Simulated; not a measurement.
# C2H2Cl2O: a spread of methods and bases, part 2 of 2

Gaussian basis; the settings change from run to run. Earlier steps stand in the parts before.

## (7) r2SCAN0/cc-pVTZ-DK

in.yaml reads:

```yaml
crystal:
  periodic: [false, false, false]
  atoms:
    - {symbol: Cl, position_ang: [-1.856191, -0.468187, 1.077874]}
    - {symbol: C, position_ang: [-0.417986, 0.317237, 0.480375]}
    - {symbol: O, position_ang: [0.813134, -0.233071, 0.857176]}
    - {symbol: C, position_ang: [0.440261, -0.337988, -0.488348]}
    - {symbol: Cl, position_ang: [1.359624, 0.591508, -1.642966]}
    - {symbol: H, position_ang: [-0.494397, 1.398083, 0.519699]}
    - {symbol: H, position_ang: [0.216855, -1.335582, -0.849609]}
basis:
  gaussian: {orbitals: cc-pVTZ-DK}
hamiltonian: {xc: {name: r2SCAN0}}
output: {forces: true}
```

On the command line:

```sh
$ dft run in.yaml --threads 2 --pin off --events-out ev --progress --plain --max-ram 4352MiB
```

Standard output, cut to the lines that bear on the results:

```text
Functional definition: r2SCAN0
  name "r2SCAN0"
  cite "Bursch, Neugebauer, Ehlert & Grimme, J. Chem. Phys. 156, 134105 (2022) doi:10.1063/5.0086040"
  cite "Furness, Kaplan, Ning, Perdew & Sun, J. Phys. Chem. Lett. 11, 8208 (2020) doi:10.1021/acs.jpclett.0c02405"
  cite "Furness, Kaplan, Ning, Perdew & Sun, J. Phys. Chem. Lett. 11, 9248 (2020) doi:10.1021/acs.jpclett.0c03077"
  parent r2scan
[...]
1247 factors; their error is unknown
[...]
mean field -29274.91089952 eV, -1075.8331323100 hartree, gradient 4.3e-5 eV, S^2 0.000000; 0 other end points of the search recorded, 0 dependent functions left out
[...]
reference -29274.91090620 eV, -1075.8331325556 hartree; 28, 28 occupied and 158, 158 virtual orbitals, 1247 factors
Total energy: -29274.91090620 eV, -1075.8331325556 hartree
Relativity: scalar
Atom 0 at    -1.856191    -0.468187     1.077874 Å, force    -0.009677    -0.032883     0.018050 eV/Å
Atom 1 at    -0.417986     0.317237     0.480375 Å, force     0.243825     0.144500    -0.130095 eV/Å
Atom 2 at     0.813134    -0.233071     0.857176 Å, force    -0.153283     0.042563    -0.164591 eV/Å
Atom 3 at     0.440261    -0.337988    -0.488348 Å, force    -0.186421    -0.160440     0.191734 eV/Å
Atom 4 at     1.359624     0.591508    -1.642966 Å, force     0.026570     0.028192     0.000089 eV/Å
Atom 5 at    -0.494397     1.398083     0.519699 Å, force     0.022834    -0.218027     0.004376 eV/Å
Atom 6 at     0.216855    -1.335582    -0.849609 Å, force     0.056153     0.196094     0.080438 eV/Å
Dipole moment:    -0.130217     0.036158    -0.139824 e Å
```

Run time: 9.5 s. Hardware: 2 threads of Arm Neoverse V1, shared host; peak memory 0.5 GiB.

Largest force 0.312 eV/Å, dipole 0.93 D.

## (8) PBE/6-31G

This run has charge +1, multiplicity 2, atoms shaken by 0.08 Å, a grid of angular degree 47, high accuracy.

in.yaml reads:

```yaml
crystal:
  periodic: [false, false, false]
  atoms:
    - {symbol: Cl, position_ang: [-1.946638, -0.409674, 0.982705]}
    - {symbol: C, position_ang: [-0.433039, 0.299484, 0.484925]}
    - {symbol: O, position_ang: [0.834664, -0.210184, 0.967240]}
    - {symbol: C, position_ang: [0.522995, -0.440267, -0.636279]}
    - {symbol: Cl, position_ang: [1.355034, 0.616252, -1.755023]}
    - {symbol: H, position_ang: [-0.357473, 1.374808, 0.523670]}
    - {symbol: H, position_ang: [0.211581, -1.327994, -0.921279]}
basis:
  gaussian: {orbitals: 6-31G, final_grid: {core_spheres: 20, valence_spheres: 16, degree: 47}}
total_charge: 1
magnetization: {spin_polarized: true, initial_magnetization: 1}
hamiltonian: {xc: {name: PBE}}
accuracy: high
output: {forces: true}
```

Launched as before.

Standard output, cut to the lines that bear on the results:

```text
Functional definition: PBE
  name "PBE"
  cite "Perdew, Burke & Ernzerhof, Phys. Rev. Lett. 77, 3865 (1996) doi:10.1103/PhysRevLett.77.3865"
  parent pbe
[...]
1364 factors; integrals over basis functions are off by at most 3.9e-9 eV
[...]
mean field -29168.19436519 eV, -1071.9113720084 hartree, gradient 8.4e-8 eV, S^2 0.750892; 6 other end points of the search recorded, 0 dependent functions left out
[...]
reference -29168.19436782 eV, -1071.9113721052 hartree; 28, 27 occupied and 29, 30 virtual orbitals, 1364 factors
Total energy: -29168.19436782 eV, -1071.9113721052 hartree
Atom 0 at    -1.946638    -0.409674     0.982705 Å, force    -0.470950    -0.334829     0.025938 eV/Å
Atom 1 at    -0.433039     0.299484     0.484925 Å, force     2.052441     0.192653     0.440327 eV/Å
Atom 2 at     0.834664    -0.210184     0.967240 Å, force    -0.748175    -1.323492    -2.498348 eV/Å
Atom 3 at     0.522995    -0.440267    -0.636279 Å, force     1.300695     6.120273     3.865128 eV/Å
Atom 4 at     1.355034     0.616252    -1.755023 Å, force    -0.105562    -0.420015     0.194189 eV/Å
Atom 5 at    -0.357473     1.374808     0.523670 Å, force    -0.839427     0.786128    -0.515079 eV/Å
Atom 6 at     0.211581    -1.327994    -0.921279 Å, force    -1.189023    -5.020718    -1.512156 eV/Å
Dipole moment:    -0.160263     0.058902    -0.309385 e Å
```

It took 6.5 s on 2 threads of Arm Neoverse V1, shared host; peak memory 0.42 GiB.

Largest force 7.355 eV/Å, ⟨S²⟩ 0.751.

## (9) BLYP/def2-TZVPP

Set apart from the defaults: D3(BJ) dispersion.

in.yaml reads:

```yaml
crystal:
  periodic: [false, false, false]
  atoms:
    - {symbol: Cl, position_ang: [-1.856191, -0.468187, 1.077874]}
    - {symbol: C, position_ang: [-0.417986, 0.317237, 0.480375]}
    - {symbol: O, position_ang: [0.813134, -0.233071, 0.857176]}
    - {symbol: C, position_ang: [0.440261, -0.337988, -0.488348]}
    - {symbol: Cl, position_ang: [1.359624, 0.591508, -1.642966]}
    - {symbol: H, position_ang: [-0.494397, 1.398083, 0.519699]}
    - {symbol: H, position_ang: [0.216855, -1.335582, -0.849609]}
basis:
  gaussian: {orbitals: def2-TZVPP}
hamiltonian: {xc: {name: BLYP}, dispersion: d3bj}
```

The command is unchanged.

Standard output:

```text
Functional definition: BLYP
  name "BLYP"
  cite "Becke, Phys. Rev. A 38, 3098 (1988) doi:10.1103/PhysRevA.38.3098"
  cite "Lee, Yang & Parr, Phys. Rev. B 37, 785 (1988) doi:10.1103/PhysRevB.37.785"
  parameter beta = 0.0042
  parameter a = 0.04918
  parameter b = 0.132
  parameter c = 0.2533
  parameter d = 0.349
  exchange = b88_x(beta = beta)
  correlation = lyp_c(a = a, b = b, c = c, d = d)
1217 factors; their error is unknown
mean field evaluation 1: about -29191.3475 eV, gradient 6.0e1 eV
mean field evaluation 2: about -29162.3977 eV, gradient 1.3e2 eV
mean field evaluation 4: about -29198.3903 eV, gradient 1.6e1 eV
mean field evaluation 8: about -29198.8213 eV, gradient 1.5e-1 eV
mean field evaluation 16: about -29198.7828 eV, gradient 1.7e-4 eV
mean field -29198.78275171 eV, -1073.0354744795 hartree, gradient 2.8e-5 eV, S^2 0.000000; 0 other end points of the search recorded, 0 dependent functions left out
reference -29198.78308734 eV, -1073.0354868138 hartree; 28, 28 occupied and 177, 177 virtual orbitals, 1217 factors
Total energy: -29199.13908599 eV, -1073.0485695227 hartree
```

Run time: 2.9 s. Hardware: 2 threads of Arm Neoverse V1, shared host; peak memory 0.42 GiB.

## (10) LC-wPBE/aug-cc-pVDZ

Options: relativity set to scalar.

in.yaml: that of step 9 with these lines changed.

```diff
@@ -11,3 +11,4 @@
 basis:
-  gaussian: {orbitals: def2-TZVPP}
-hamiltonian: {xc: {name: BLYP}, dispersion: d3bj}
+  gaussian: {orbitals: aug-cc-pVDZ}
+hamiltonian: {xc: {name: LC-wPBE}, pseudopotentials: {relativity: scalar}}
+output: {forces: true}
```

The command is unchanged.

Standard output, cut to the lines that bear on the results:

```text
Functional definition: LC-wPBE
  name "LC-wPBE"
  cite "Vydrov & Scuseria, J. Chem. Phys. 125, 234109 (2006) doi:10.1063/1.2409292"
  cite "Heyd & Scuseria, J. Chem. Phys. 120, 7274 (2004) doi:10.1063/1.1668634"
  cite "Ernzerhof & Perdew, J. Chem. Phys. 109, 3313 (1998) doi:10.1063/1.476928"
  cite "Perdew, Burke & Ernzerhof, Phys. Rev. Lett. 77, 3865 (1996) doi:10.1103/PhysRevLett.77.3865"
  parent pbe
[...]
1405 factors; their error is unknown
614 factors; integrals over basis functions are off by at most 2.4e-5 eV
[...]
mean field -29258.75816418 eV, -1075.2395302352 hartree, gradient 5.2e-5 eV, S^2 0.000000; 0 other end points of the search recorded, 0 dependent functions left out
[...]
reference -29258.75816420 eV, -1075.2395302356 hartree; 28, 28 occupied and 113, 113 virtual orbitals, 1405 factors
Total energy: -29258.75816420 eV, -1075.2395302356 hartree
Relativity: scalar
Atom 0 at    -1.856191    -0.468187     1.077874 Å, force     0.009316    -0.036822     0.008305 eV/Å
Atom 1 at    -0.417986     0.317237     0.480375 Å, force    -0.091996    -0.027417    -0.004974 eV/Å
Atom 2 at     0.813134    -0.233071     0.857176 Å, force     0.107721    -0.029911     0.115667 eV/Å
Atom 3 at     0.440261    -0.337988    -0.488348 Å, force     0.011529     0.049760    -0.081429 eV/Å
Atom 4 at     1.359624     0.591508    -1.642966 Å, force     0.016206     0.029735     0.019100 eV/Å
Atom 5 at    -0.494397     1.398083     0.519699 Å, force    -0.015111     0.203562     0.011910 eV/Å
Atom 6 at     0.216855    -1.335582    -0.849609 Å, force    -0.037664    -0.188907    -0.068579 eV/Å
Dipole moment:    -0.135315     0.037574    -0.145298 e Å
```

Wall time 4.2 s (2 threads of Arm Neoverse V1, shared host); peak memory 0.42 GiB.

Largest force 0.204 eV/Å, dipole 0.97 D.

## (11) All runs side by side

| level | charge | multiplicity | geometry | functions | energy (eV) | time |
| --- | --- | --- | --- | --- | --- | --- |
| B97M-V/6-31G* | 0 | 1 | shaken | 87 | -29187.925 | 43 s |
| CAM-B3LYP/cc-pVDZ | 0 | 1 | relaxed, point charge | 88 | -29197.237 | 3.4 s |
| r2SCANh/ANO-RCC-VTZP | 0 | 1 | scaled | 186 | -29274.042 | 5.3 min |
| SPW92/ANO-RCC-VTZP | 0 | 3 | relaxed | 186 | -29158.734 | 4.1 min |
| rPW86-PBE/6-31G* | 1 | 2 | shaken | 87 | -29215.210 | 17 s |
| r2SCAN0/cc-pVTZ-DK | 0 | 1 | relaxed | 186 | -29274.911 | 9.5 s |
| PBE/6-31G | 1 | 2 | shaken | 57 | -29168.194 | 6.5 s |
| BLYP/def2-TZVPP | 0 | 1 | relaxed | 205 | -29199.139 | 2.9 s |
| LC-wPBE/aug-cc-pVDZ | 0 | 1 | relaxed | 141 | -29258.758 | 4.2 s |

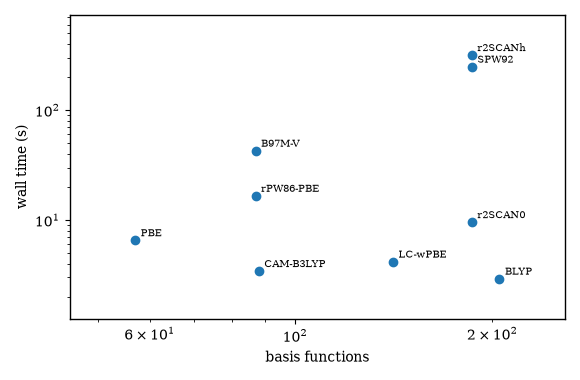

Wall time against the number of basis functions (shared host).

## (12) Results

The summary covers parts 1 to 2.

```
                                         quantity                          value
                                             runs                              9
                                         quickest         BLYP/def2-TZVPP, 2.9 s
                                          slowest  r2SCANh/ANO-RCC-VTZP, 5.3 min
spread of total energies, same state and geometry                        75.8 eV
                  dipole, same state and geometry                 0.93 to 0.97 D
```

**Reading.** Run time spans a factor of 108, from BLYP/def2-TZVPP to r2SCANh/ANO-RCC-VTZP. The jobs differ in tasks and options as well as level. Total energies at one charge and spin differ by 76 eV between levels, so only differences within one level mean anything. Some of these runs are scalar-relativistic and others not, which shifts the totals of all-electron atoms past neon by eV; core potentials, where a basis has them, take the core out of the total altogether. At the PBE0-D4/def2-TZVP geometry and in the same state, runs without warnings or point charges leave forces up to 0.31 eV/Å (r2SCAN0/cc-pVTZ-DK), against 12.2 eV/Å where the atoms were moved.
